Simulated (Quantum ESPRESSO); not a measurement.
# CaSe (Fm-3m): functionals and potentials for phonons, part 2 of 4

Wanted: the same phonon run on CaSe (Fm-3m) at several levels.

Quantum ESPRESSO 7.5; DFT LDA, scalar-relativistic, plane waves, GBRV ultrasoft pseudopotentials.

So far. Step 2 (A first look): A gap of 1.9 eV opens on this mesh, so the crystal is taken as an insulator; the start stands at -3.1 GPa. Step 4 (Ground state): The cell stands at -0.019 GPa, close enough for phonons.

The database entry behind the starting cell differs from later determinations by our own check (0.1 to 0.3 % short, probably kX units), so it need not match the best structure at ambient conditions.

## Step 5: Zone-centre response

At q = 0 one unit cell holds all displacements; symmetry groups them into irreducible representations that are solved one by one. The response to a field gives ε∞ and the Born charges, which polar modes need.

File ph.in:

```
phonons
&inputph
   prefix = 'x'
   outdir = './tmp'
   fildyn = 'g.dyn'
   tr2_ph = 1.0d-18
   epsil = .true.
/
0.000000000000 0.000000000000 0.000000000000
```

Run with:

```sh
$ OMP_NUM_THREADS=1 mpirun -n 4 ph.x -nk 4 -in ph.in > ph.out
```

Output:

```text
[banners, grids, parts of the stress and lines that vanish by symmetry left out]
[banner, memory and clock lines left out]
Program PHONON v.7.5

     ./tmp/x.save/

     IMPORTANT: XC functional enforced from input :
     Exchange-correlation= PZ
                           (   1   1   0   0   0   0   0)
     Any further DFT definition will be discarded
     Please, verify this is what you really want

     G-vector sticks info

     Reading collected, re-writing distributed wavefunctions in ./tmp/

     Number and degeneracy of irreps per q-point
       N         xq(1)         xq(2)         xq(3)   N irreps
       1   0.000000000   0.000000000   0.000000000       2
        3   3

     Calculation of q =    0.0000000   0.0000000   0.0000000

     phonons

     bravais-lattice index     =            0
     lattice parameter (alat)  =       7.7392  a.u.
     unit-cell volume          =     327.7694 (a.u.)^3
     number of atoms/cell      =            2
     number of atomic types    =            2
     kinetic-energy cut-off    =      40.0000  Ry
     charge density cut-off    =     240.0000  Ry
     convergence threshold     =      1.0E-18
     beta                      =       0.7000
     number of iterations used =            4
     Exchange-correlation= PZ
                           (   1   1   0   0   0   0   0)

     celldm(1)=    7.73917  celldm(2)=    0.00000  celldm(3)=    0.00000
     celldm(4)=    0.00000  celldm(5)=    0.00000  celldm(6)=    0.00000

     crystal axes: (cart. coord. in units of alat)
               a(1) = (  0.0000  0.7071  0.7071 )
               a(2) = (  0.7071  0.0000  0.7071 )
               a(3) = (  0.7071  0.7071  0.0000 )

     reciprocal axes: (cart. coord. in units 2 pi/alat)
               b(1) = ( -0.7071  0.7071  0.7071 )
               b(2) = (  0.7071 -0.7071  0.7071 )
               b(3) = (  0.7071  0.7071 -0.7071 )

     Atoms inside the unit cell:

     Cartesian axes

     site n.  atom      mass           positions (alat units)
        1  Ca     40.0780   tau(    1) = (    0.00000    0.00000    0.00000  )
        2  Se     78.9710   tau(    2) = (    0.70711    0.70711    0.70711  )

     Computing dynamical matrix for
                    q = (   0.0000000   0.0000000   0.0000000 )

     49 Sym.Ops. (with q -> -q+G )

     G cutoff =  364.1166  (  20539 G-vectors)     FFT grid: ( 40, 40, 40)
     G cutoff =  242.7444  (  11191 G-vectors)  smooth grid: ( 32, 32, 32)
     number of k points=    29
                       cart. coord. in units 2pi/alat
        k(    1) = (   0.0000000   0.0000000   0.0000000), wk =   0.0039062
        k(    2) = (   0.0883883   0.0883883  -0.0883883), wk =   0.0312500
        k(    3) = (   0.1767767   0.1767767  -0.1767767), wk =   0.0312500
        [... further k-points left out ...]

     PseudoPot. # 1 for Ca read from file:
     ./pseudo/Ca.upf
     Pseudo is Ultrasoft + core correction, Zval = 10.0
     Using radial grid of  845 points,  6 beta functions with:
                l(1) =   0
                l(2) =   0
                l(3) =   1
                l(4) =   1
                l(5) =   2
                l(6) =   2
     Q(r) pseudized with  8 coefficients,  rinner =    1.500   1.500   1.500
                                                       1.500   1.500

     PseudoPot. # 2 for Se read from file:
     ./pseudo/Se.upf
     Pseudo is Ultrasoft + core correction, Zval =  6.0
     Using radial grid of  877 points,  6 beta functions with:
                l(1) =   0
                l(2) =   0
                l(3) =   1
                l(4) =   1
                l(5) =   2
                l(6) =   2
     Q(r) pseudized with  8 coefficients,  rinner =    1.300   1.300   1.300
                                                       1.300   1.300

     Mode symmetry, O_h (m-3m)  point group:

     Electric field:
     Dielectric constant
     Born effective charges as d Force / d E

     Atomic displacements:
     There are    2 irreducible representations

     Representation     1      3 modes -  To be done

     Representation     2      3 modes -  To be done

     Alpha used in Ewald sum =   2.4000

     Electric Fields Calculation

      iter #   1   av.it.:   6.8
      thresh= 1.000E-02 alpha_mix =  0.700 |ddv_scf|^2 =  2.580E-07

      iter #   2   av.it.:  15.1
      thresh= 5.079E-05 alpha_mix =  0.700 |ddv_scf|^2 =  1.783E-08

      iter #   3   av.it.:  14.2
      thresh= 1.335E-05 alpha_mix =  0.700 |ddv_scf|^2 =  1.600E-10

      iter #   4   av.it.:  15.5
      thresh= 1.265E-06 alpha_mix =  0.700 |ddv_scf|^2 =  1.747E-11

      iter #   5   av.it.:  15.0
      thresh= 4.180E-07 alpha_mix =  0.700 |ddv_scf|^2 =  1.961E-13

      iter #   6   av.it.:  14.5
      thresh= 4.428E-08 alpha_mix =  0.700 |ddv_scf|^2 =  1.075E-15

      iter #   7   av.it.:  15.0
      thresh= 3.279E-09 alpha_mix =  0.700 |ddv_scf|^2 =  3.214E-17

      iter #   8   av.it.:  14.9
      thresh= 5.669E-10 alpha_mix =  0.700 |ddv_scf|^2 =  5.077E-20

     End of electric fields calculation

          Dielectric constant in cartesian axis

          (       6.079435368       0.000000000       0.000000000 )
          (       0.000000000       6.079435368       0.000000000 )
          (       0.000000000       0.000000000       6.079435368 )

          Effective charges (d Force / dE) in cartesian axis without acoustic sum rule applied (asr)

           atom    1  Ca    Mean Z*:        2.35379
      Ex  (        2.35379        0.00000       -0.00000 )
      Ey  (        0.00000        2.35379       -0.00000 )
      Ez  (       -0.00000       -0.00000        2.35379 )
           atom    2  Se    Mean Z*:       -2.36174
      Ex  (       -2.36174       -0.00000       -0.00000 )
      Ey  (       -0.00000       -2.36174       -0.00000 )
      Ez  (       -0.00000        0.00000       -2.36174 )

          Effective charges Sum: Mean:       -0.00795
             -0.00795       -0.00000       -0.00000
             -0.00000       -0.00795       -0.00000
             -0.00000       -0.00000       -0.00795

          Effective charges (d Force / dE) in cartesian axis with asr applied:
           atom    1  Ca    Mean Z*:        2.35777
      E*x (        2.35777        0.00000       -0.00000 )
      E*y (        0.00000        2.35777       -0.00000 )
      E*z (        0.00000       -0.00000        2.35777 )
           atom    2  Se    Mean Z*:       -2.35777
      E*x (       -2.35777       -0.00000        0.00000 )
      E*y (       -0.00000       -2.35777        0.00000 )
      E*z (       -0.00000        0.00000       -2.35777 )

     Representation #   1 modes #   1   2   3

     Self-consistent Calculation

      iter #   1   av.it.:   5.8
      thresh= 1.000E-02 alpha_mix =  0.700 |ddv_scf|^2 =  9.757E-08

      iter #   2   av.it.:  15.5
      thresh= 3.124E-05 alpha_mix =  0.700 |ddv_scf|^2 =  8.027E-09

      iter #   3   av.it.:  15.6
      thresh= 8.959E-06 alpha_mix =  0.700 |ddv_scf|^2 =  5.054E-10

      iter #   4   av.it.:  16.1
      thresh= 2.248E-06 alpha_mix =  0.700 |ddv_scf|^2 =  1.057E-11

      iter #   5   av.it.:  15.6
      thresh= 3.251E-07 alpha_mix =  0.700 |ddv_scf|^2 =  2.404E-13

      iter #   6   av.it.:  15.6
      thresh= 4.903E-08 alpha_mix =  0.700 |ddv_scf|^2 =  1.289E-15

[...]
End of self-consistent calculation

     Convergence has been achieved

     Representation #   2 modes #   4   5   6

     Self-consistent Calculation

[...]
iter #   2   av.it.:  15.2
      thresh= 1.099E-04 alpha_mix =  0.700 |ddv_scf|^2 =  1.852E-07

      iter #   3   av.it.:  15.9
      thresh= 4.303E-05 alpha_mix =  0.700 |ddv_scf|^2 =  6.032E-10

      iter #   4   av.it.:  16.0
      thresh= 2.456E-06 alpha_mix =  0.700 |ddv_scf|^2 =  2.404E-11

      iter #   5   av.it.:  15.0
      thresh= 4.903E-07 alpha_mix =  0.700 |ddv_scf|^2 =  2.263E-13

      iter #   6   av.it.:  16.3
      thresh= 4.758E-08 alpha_mix =  0.700 |ddv_scf|^2 =  4.439E-16

      iter #   7   av.it.:  15.6
      thresh= 2.107E-09 alpha_mix =  0.700 |ddv_scf|^2 =  2.041E-17

      iter #   8   av.it.:  16.0
      thresh= 4.518E-10 alpha_mix =  0.700 |ddv_scf|^2 =  2.407E-20

     End of self-consistent calculation

     Convergence has been achieved

     Number of q in the star =    1
     List of q in the star:
          1   0.000000000   0.000000000   0.000000000

          Dielectric constant in cartesian axis

          (       6.079435368       0.000000000       0.000000000 )
          (       0.000000000       6.079435368       0.000000000 )
          (       0.000000000       0.000000000       6.079435368 )

          Effective charges (d Force / dE) in cartesian axis without acoustic sum rule applied (asr)

           atom    1  Ca    Mean Z*:        2.35379
      Ex  (        2.35379        0.00000       -0.00000 )
      Ey  (        0.00000        2.35379       -0.00000 )
      Ez  (       -0.00000       -0.00000        2.35379 )
           atom    2  Se    Mean Z*:       -2.36174
      Ex  (       -2.36174       -0.00000       -0.00000 )
      Ey  (       -0.00000       -2.36174       -0.00000 )
      Ez  (       -0.00000        0.00000       -2.36174 )

          Effective charges Sum: Mean:       -0.00795
             -0.00795       -0.00000       -0.00000
             -0.00000       -0.00795       -0.00000
             -0.00000       -0.00000       -0.00795

          Effective charges (d Force / dE) in cartesian axis with asr applied:
           atom    1  Ca    Mean Z*:        2.35777
      E*x (        2.35777        0.00000       -0.00000 )
      E*y (        0.00000        2.35777       -0.00000 )
      E*z (        0.00000       -0.00000        2.35777 )
           atom    2  Se    Mean Z*:       -2.35777
      E*x (       -2.35777       -0.00000        0.00000 )
      E*y (       -0.00000       -2.35777        0.00000 )
      E*z (       -0.00000        0.00000       -2.35777 )

     Diagonalizing the dynamical matrix

     q = (    0.000000000   0.000000000   0.000000000 )

 **************************************************************************
     freq (    1) =      -0.249243 [THz] =      -8.313837 [cm-1]
     freq (    2) =      -0.249243 [THz] =      -8.313837 [cm-1]
     freq (    3) =      -0.249243 [THz] =      -8.313837 [cm-1]
     freq (    4) =       5.742538 [THz] =     191.550439 [cm-1]
     freq (    5) =       5.742538 [THz] =     191.550439 [cm-1]
     freq (    6) =       5.742538 [THz] =     191.550439 [cm-1]
 **************************************************************************

     Mode symmetry, O_h (m-3m)  point group:

     freq (   1-   3) =         -8.3  [cm-1]   --> T_1u G_15  G_4- I
     freq (   4-   6) =        191.6  [cm-1]   --> T_1u G_15  G_4- I
```

Elapsed: 50 s, on 4 MPI ranks of Intel Xeon at 2.70GHz, shared host.

Read from the output:

- miss of the charge sum rule: 0.007950 e
- largest acoustic frequency at the zone centre before the sum rule: -8.31 cm⁻¹
- highest optical zone-centre mode (no LO-TO term): 191.6 cm⁻¹
- lowest optical zone-centre mode: 191.6 cm⁻¹
- mean high-frequency dielectric constant: 6.079
- largest Born charge in size (third of the trace): 2.362 e

Born charge (rows field, columns displacement), before the sum rule (e), principal values of the symmetric part by kind of site:

| atom | atoms with these values | low | middle | high | mean |
| --- | --- | --- | --- | --- | --- |
| Ca1 | 1 | 2.35 | 2.35 | 2.35 | 2.35 |
| Se2 | 1 | -2.36 | -2.36 | -2.36 | -2.36 |

In full for Ca1:

```
2.35 0.00 0.00
0.00 2.35 0.00
0.00 0.00 2.35
```

High-frequency dielectric tensor:

```
6.08 0.00 0.00
0.00 6.08 0.00
0.00 0.00 6.08
```

The acoustic modes at Γ come out as far as 8.3 cm⁻¹ from zero, where they should vanish, a small numerical error; the Born charges miss their sum rule by 0.0080 e, which is good.

## Step 6: Modes with the sum rule

A rigid shift of the crystal must cost nothing, but grids and finite bases break this; the acoustic sum rule is imposed before the matrix is diagonalised again. With Born charges the intensities follow, and the static dielectric tensor.

File dynmat.in:

```
&input
   fildyn = 'g.dyn'
   asr = 'simple'
   fileig = 'dynmat.eig'
   lperm = .true.
/
```

Run with:

```sh
$ dynmat.x -in dynmat.in > dynmat.out
```

Output:

```text
[banner, memory and clock lines left out]
Program DYNMAT v.7.5

     Reading Dynamical Matrix from file g.dyn
     ...Force constants read
     ...epsilon and Z* read
     A direction for q was not specified:TO-LO splitting will be absent

     Polarizability (A^3 units)
     multiply by 0.371313 for Clausius-Mossotti correction
        19.632581    0.000000    0.000000
         0.000000   19.632581    0.000000
         0.000000    0.000000   19.632581

     IR activities are in (D/A)^2/amu units

# mode   [cm-1]    [THz]      IR
    1      0.00    0.0000    0.0000
    2      0.00    0.0000    0.0000
    3      0.00    0.0000    0.0000
    4    191.78    5.7495    4.8242
    5    191.78    5.7495    4.8242
    6    191.78    5.7495    4.8242

Electronic dielectric permittivity tensor (relative, adimensional)
         6.079435    0.000000    0.000000
         0.000000    6.079435    0.000000
         0.000000    0.000000    6.079435

 ... with zone-center polar mode contributions
        11.838968    0.000000    0.000000
         0.000000   11.838968    0.000000
         0.000000    0.000000   11.838968
```

It took 0.67 s on 1 thread.

Read from the output:

```yaml
highest_optical_zone_centre_mode_no_lo_to_term: 191.8 cm⁻¹
lowest_optical_zone_centre_mode: 191.8 cm⁻¹
mean_static_dielectric_constant: 11.84
```

Unit eigenvectors of the mass-weighted matrix after the sum rule; no LO-TO term. Modes at Γ, with each element's share of the kinetic energy:

```
mode  frequency (cm⁻¹)  symmetry  Ca %  Se %
   1               0.0  acoustic    34    66
   2               0.0  acoustic    34    66
   3               0.0  acoustic    34    66
   4             191.8       T1u    66    34
   5             191.8       T1u    66    34
   6             191.8       T1u    66    34
```

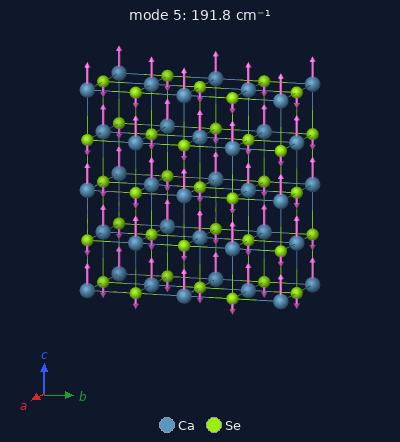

Displacement patterns of mode 5 at Γ; arrows are exaggerated. 1×2×2 conventional cells are drawn. Some periodic images of atoms are drawn too.

Degenerate modes summed, no LO-TO term. Lines of the infrared spectrum (strongest = 100):

```csv
position (cm⁻¹),lines merged,label,"IR intensity, relative"
192,3,T1u,100
```

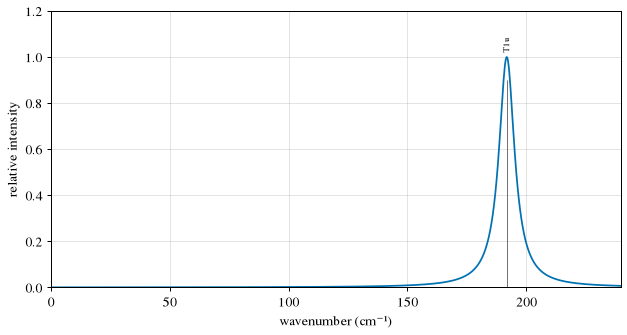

The infrared spectrum, broadened with Lorentzians of width 8 cm⁻¹; bars mark the lines.

Static dielectric tensor (ions relaxed, fixed cell):

```
11.84  0.00  0.00
 0.00 11.84  0.00
 0.00  0.00 11.84
```

The rule moves no optical mode by more than 0.3 cm⁻¹.

## Step 7: Modes along a direction of q (1 0 0)

A longitudinal polar mode sets up a macroscopic field that stiffens it; the term hangs on the direction from which q goes to zero.

File dynmat.in:

```
&input
   fildyn = 'g.dyn'
   asr = 'simple'
   fileig = 'dynmat.eig'
   q(1) = 1.0
   q(2) = 0.0
   q(3) = 0.0
/
```

Run with:

```sh
$ dynmat.x -in dynmat.in > dynmat.out
```

Output:

```text
[banner, memory and clock lines left out]
Program DYNMAT v.7.5

     Reading Dynamical Matrix from file g.dyn
     ...Force constants read
     ...epsilon and Z* read

     Polarizability (A^3 units)
     multiply by 0.371313 for Clausius-Mossotti correction
        19.632581    0.000000    0.000000
         0.000000   19.632581    0.000000
         0.000000    0.000000   19.632581

     IR activities are in (D/A)^2/amu units

# mode   [cm-1]    [THz]      IR
    1     -0.00   -0.0000    0.0000
    2      0.00    0.0000    0.0000
    3      0.00    0.0000    0.0000
    4    191.78    5.7495    4.8242
    5    191.78    5.7495    4.8242
    6    267.63    8.0233    4.8242
```

Wall time 0.61 s (1 thread).

Numbers from this step:

| Property | Result |
| --- | --- |
| highest mode moved by the LO-TO term | 267.6 cm⁻¹ |

Zone-centre frequencies as printed; negative means imaginary. Modes:

| mode | frequency (cm⁻¹) |
| --- | --- |
| 1 | 0 |
| 2 | 0 |
| 3 | 0 |
| 4 | 191.8 |
| 5 | 191.8 |
| 6 | 267.6 |

The field moves one mode, from 192 to 268 cm⁻¹; the others stay.

## Step 8: Relaxation, PBE, GBRV ultrasoft

Each level has its own equilibrium cell, and frequencies belong to that cell.

The potential files change with the level, under the same file names as before.

This step: DFT PBE, scalar-relativistic, plane waves, GBRV ultrasoft pseudopotentials (Quantum ESPRESSO 7.5).

File relax.in:

```
&control
   calculation = 'vc-relax'
   prefix = 'x'
   outdir = './tmp'
   pseudo_dir = './pseudo'
   tprnfor = .true.
   tstress = .true.
   forc_conv_thr = 2.0d-05
   etot_conv_thr = 1.0d-07
   nstep = 40
/
&system
   ibrav = 0
   nat = 2
   ntyp = 2
   ecutwfc = 48
   ecutrho = 288.0
   occupations = 'fixed'
   nbnd = 10
/
&electrons
   conv_thr = 1.0d-11
   mixing_beta = 0.7
   electron_maxstep = 100
/
&ions
/
&cell
   press_conv_thr = 0.2
/
ATOMIC_SPECIES
 Ca     40.0780  Ca.upf
 Se     78.9710  Se.upf
CELL_PARAMETERS angstrom
     0.000000000    2.895880319    2.895880319
     2.895880319    0.000000000    2.895880319
     2.895880319    2.895880319    0.000000000
ATOMIC_POSITIONS crystal
 Ca     0.000000000   0.000000000   0.000000000
 Se     0.500000000   0.500000000   0.500000000
K_POINTS automatic
 8 8 8 0 0 0
```

Run with:

```sh
$ OMP_NUM_THREADS=1 mpirun -n 4 pw.x -nk 4 -in relax.in > relax.out
```

Output:

```text
[banners, grids, parts of the stress and lines that vanish by symmetry left out]
[banner, memory and clock lines left out]
Program PWSCF v.7.5

[...]
kinetic-energy cutoff     =      48.0000  Ry
     charge density cutoff     =     288.0000  Ry
     scf convergence threshold =      1.0E-11
[...]
energy convergence thresh.=      1.0E-07
     force convergence thresh. =      2.0E-05
     press convergence thresh. =      2.0E-01
     Exchange-correlation= SLA  PW   PBE  PBE
                           (   1   4   3   4   0   0   0)
[...]
48 Sym. Ops., with inversion, found
[...]
number of k points=    29
[...]
End of self-consistent calculation
[...]
highest occupied, lowest unoccupied level (ev):     6.7135    8.5762
!    total energy              =    -118.82147586 Ry
[...]
convergence has been achieved in  11 iterations
[...]
scf convergence threshold =      1.0E-13
[...]
press convergence thresh. =      2.0E-01
     Exchange-correlation= SLA  PW   PBE  PBE
                           (   1   4   3   4   0   0   0)
[...]
48 Sym. Ops., with inversion, found
[...]
number of k points=    29
[...]
c_bands:  2 eigenvalues not converged
     c_bands:  1 eigenvalues not converged
[...]
End of self-consistent calculation
[...]
highest occupied, lowest unoccupied level (ev):     5.8030    7.8802
!    total energy              =    -118.82593888 Ry
[...]
convergence has been achieved in  12 iterations
[...]
atom    1 type  1   force =    -0.00000000    0.00000000    0.00000000
     atom    2 type  2   force =     0.00000000   -0.00000000    0.00000000
     Total force =     0.000000     Total SCF correction =     0.000000
[...]
total   stress  (Ry/bohr**3)                   (kbar)     P=        0.03
[...]
XML data file, charge density, pseudopotentials, collected wavefunctions
```

Run time: 29 s. Hardware: 4 MPI ranks.

The steps of the relaxation:

```csv
step,energy less that of the first step (eV),largest force (eV/Å),pressure (GPa),volume (Å³)
1,0.0000,0.0000,4.83,48.57
2,-0.0304,0.0000,3.26,49.78
3,-0.0512,0.0000,1.71,51.13
4,-0.0602,0.0000,0.14,52.71
5,-0.0602,0.0000,0.01,52.85
6,-0.0602,0.0000,0.00,52.86
7,-0.0607,0.0000,0.00,52.86
```

```csv
"conventional cell, symmetrised",before,after,change
a (Å),5.792,5.958,+2.9 %
b (Å),5.792,5.958,+2.9 %
c (Å),5.792,5.958,+2.9 %
volume (Å³/atom),24.29,26.43,+8.8 %
```

The relaxed structure:

```
Ca Se
1.0
     0.00000    2.97876    2.97876
     2.97876    0.00000    2.97876
     2.97876    2.97876    0.00000
Ca Se
1 1
Direct
  0.00000 0.00000 0.00000
  0.50000 0.50000 0.50000
```

This step gave:

- volume per atom: 26.43 Å³
- pressure: 0.003000 GPa
- gap on the k-mesh: 2.077 eV

The volume changes by +8.8 % from the cell with which this run began.

(Part 2 of 4 ends here.)

[Host names and launcher messages were left out of these logs when they were recorded.]

[Logs are printed without paths, hosts, clocks, repeated set-up lines and the standing remarks that a program may print on its own settings, such as how far it seeks lower states.]

[Hosts, paths, dates, database ids (printed as entryN), source tags and the programs' standing remarks are cut or masked in the printed files.]
